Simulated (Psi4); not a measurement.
# SiS (SMILES [Si-]#[S+]) at M06-2X/cc-pVTZ

What is the energy change on altering one bond length of SiS at M06-2X/cc-pVTZ? 

The results are computed with Psi4 1.11.

**Experimental background.**

NIST CCCBDB quotes, for the gas: dipole moment 1.73 D.

The results are compared with them further down.

**1. The structure to begin with**

The species is SiS (2 atoms), meant as a singlet with charge 0. SMILES: `[Si-]#[S+]`. The bond length is the measured one.

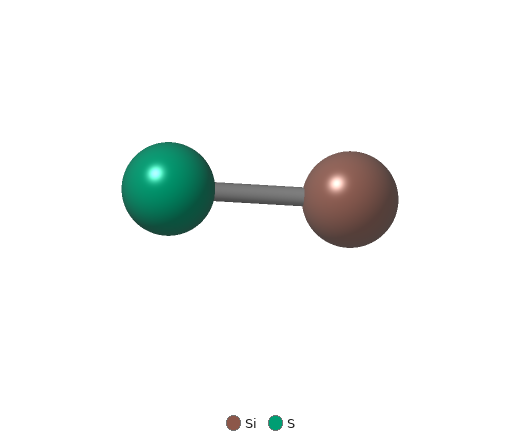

Viewed from a chosen angle; silicon brown, sulfur teal.

**2. The energy at M06-2X/cc-pVTZ**

calc.inp

```
memory 1.6 GB

molecule geom {
  0 1
  Si
  S 1 1.929321
  symmetry c1
}

set basis cc-pVTZ
set puream true
set e_convergence 1e-09
set d_convergence 1e-08
set scf_type pk
set dft_radial_points 99
set dft_spherical_points 590

e = energy("m06-2x")
```

Command:

```bash
$ psi4 -i calc.inp -o calc.out -n 1
```

calc.out:

```text
[...]
  Running in c1 symmetry.
[...]
  Nuclear repulsion =   61.439073741528745
[...]
  Multiplicity = 1
[...]
  Nalpha       = 15
  Nbeta        = 15
[...]
    Number of basis functions: 68
[...]
   @RKS iter   1:  -687.62611830188257   -3.81354e-01   5.33641e-03 DIIS/ADIIS
[...]
   @RKS iter  10:  -687.68834441981983   -3.86535e-12   5.46270e-09 DIIS
[...]
    Orbital Energies [Eh]
    ---------------------
    Doubly Occupied:
       1A    -89.917102     2A    -67.077731     3A     -8.255973
       4A     -6.172732     5A     -6.172732     6A     -6.172150
       7A     -5.599790     8A     -3.907197     9A     -3.907197
      10A     -3.904550    11A     -0.793027    12A     -0.497506
      13A     -0.339689    14A     -0.339689    15A     -0.331400
[...]
  @RKS Final Energy:  -687.68834441981983
   => Energetics <=
    Nuclear Repulsion Energy =             61.4390737415287447
    One-Electron Energy =               -1073.6123245500298253
    Two-Electron Energy =                 346.5270720179323689
    DFT Exchange-Correlation Energy =     -22.0421656292511443
    Empirical Dispersion Energy =           0.0000000000000000
    VV10 Nonlocal Energy =                  0.0000000000000000
    Total Energy =                       -687.6883444198198276
[...]
 Multipole Moments:
 ------------------------------------------------------------------------------------
     Multipole            Electronic (a.u.)      Nuclear  (a.u.)        Total (a.u.)
 ------------------------------------------------------------------------------------
 L = 1.  Multiply by 2.5417464519 to convert [e a0] to [Debye]
 Dipole X            :          0.0000000            0.0000000            0.0000000
 Dipole Y            :         -0.0000000            0.0000000           -0.0000000
 Dipole Z            :         -0.7692414            0.0013275           -0.7679139
 Magnitude           :                                                    0.7679139
[...]
```

It took 18 s on 1 thread of Intel Xeon Platinum 8259CL at 2.50GHz (Skylake/Cascade Lake), shared host; peak memory 0.95 GiB.

**3. The distorted shape: energy and forces at M06-2X/cc-pVTZ**

ssi.xyz

```xyz
2
SSi
Si     0.000000     0.000000    -1.543479
S      0.000000     0.000000     1.929321
```

run.py

```python
import numpy as np
from ase.calculators.psi4 import Psi4
from ase.io import read

atoms = read('ssi.xyz')
calc = Psi4(atoms=atoms, method='m06-2x', basis='cc-pVTZ', memory='1600MB', num_threads=1, charge=0, multiplicity=1, label='ssi')
calc.psi4.set_options({'puream': True, 'e_convergence': 1e-09, 'd_convergence': 1e-08, 'scf_type': 'pk', 'dft_radial_points': 99, 'dft_spherical_points': 590})
atoms.calc = calc

forces = atoms.get_forces()
print(f'energy: {atoms.get_potential_energy():.6f} eV')
print('forces / eV A^-1')
print(np.round(forces, 5))
```

Command:

```bash
$ python run.py
```

ssi.dat:

```text
[...]
  Running in c1 symmetry.
[...]
  Nuclear repulsion =   34.132600550011517
[...]
  Multiplicity = 1
[...]
  Nalpha       = 15
  Nbeta        = 15
[...]
    Number of basis functions: 68
[...]
   @RKS iter   1:  -686.85964140234876   -2.31464e-01   9.65666e-03 DIIS/ADIIS
[...]
   @RKS iter  18:  -687.42668346729749   -5.65024e-11   5.76698e-09 DIIS
[...]
    Orbital Energies [Eh]
    ---------------------
    Doubly Occupied:
       1A    -89.905675     2A    -67.189276     3A     -8.236435
       4A     -6.157740     5A     -6.150025     6A     -6.150025
       7A     -5.702115     8A     -4.009073     9A     -4.009073
      10A     -4.003781    11A     -0.680702    12A     -0.557566
      13A     -0.266611    14A     -0.252645    15A     -0.252645
[...]
  @RKS Final Energy:  -687.42668346729749
   => Energetics <=
    Nuclear Repulsion Energy =             34.1326005500115173
    One-Electron Energy =               -1018.3092522613428628
    Two-Electron Energy =                 318.6800986148099355
    DFT Exchange-Correlation Energy =     -21.9301303707760482
    Empirical Dispersion Energy =           0.0000000000000000
    VV10 Nonlocal Energy =                  0.0000000000000000
    Total Energy =                       -687.4266834672974937
[...]
 Multipole Moments:
 ------------------------------------------------------------------------------------
     Multipole            Electronic (a.u.)      Nuclear  (a.u.)        Total (a.u.)
 ------------------------------------------------------------------------------------
 L = 1.  Multiply by 2.5417464519 to convert [e a0] to [Debye]
 Dipole X            :          0.0000000            0.0000000            0.0000000
 Dipole Y            :         -0.0000000            0.0000000           -0.0000000
 Dipole Z            :         -2.7061934            0.0023895           -2.7038039
 Magnitude           :                                                    2.7038039
[...]
  -Total Gradient:
     Atom            X                  Y                   Z
    ------   -----------------  -----------------  -----------------
       1       -0.000000000000     0.000000000000    -0.056455646470
       2        0.000000000000     0.000000000000     0.056465202332
[...]
```

Standard output:

```text
energy: -18705.832847 eV
forces / eV A^-1
[[ 0.      -0.       2.90307]
 [-0.      -0.      -2.90356]]
```

Wall time 37 s (1 thread of Intel Xeon Platinum 8259CL at 2.50GHz (Skylake/Cascade Lake), shared host); peak memory 0.96 GiB.

**4. What came out**

Level: M06-2X/cc-pVTZ.

| quantity | value |
| --- | --- |
| first shape: total energy | -687.68834 Eh |
| first shape: dipole moment | 1.95 D |
| first shape: HOMO energy | -9.02 eV |
| first shape: LUMO energy | -1.48 eV |
| first shape: HOMO–LUMO gap | 7.54 eV |
| distorted shape: total energy | -687.42668 Eh |
| distorted shape: dipole moment | 6.87 D |
| distorted shape: HOMO energy | -6.87 eV |
| distorted shape: LUMO energy | -3.95 eV |
| distorted shape: HOMO–LUMO gap | 2.92 eV |
| distorted shape: largest force on an atom | 2.904 eV/Å |
| energy change with the Si1–S2 bond stretched from 1.929 to 3.473 Å | 7.120 eV |

What this shows: One bond (distorted shape) is far stretched, which a spin-restricted single reference describes badly; a broken-symmetry solution may lie lower. With the Si1–S2 bond stretched from 1.929 to 3.473 Å the energy rises by 7.12 eV (164 kcal/mol). The first shape isn't relaxed at this level, so the change isn't measured from a minimum. A restricted reference can't describe the breaking bond well at this length. The measured dipole moment is 1.73 D (NIST CCCBDB); the computed value is 0.22 D (13 %) too high.
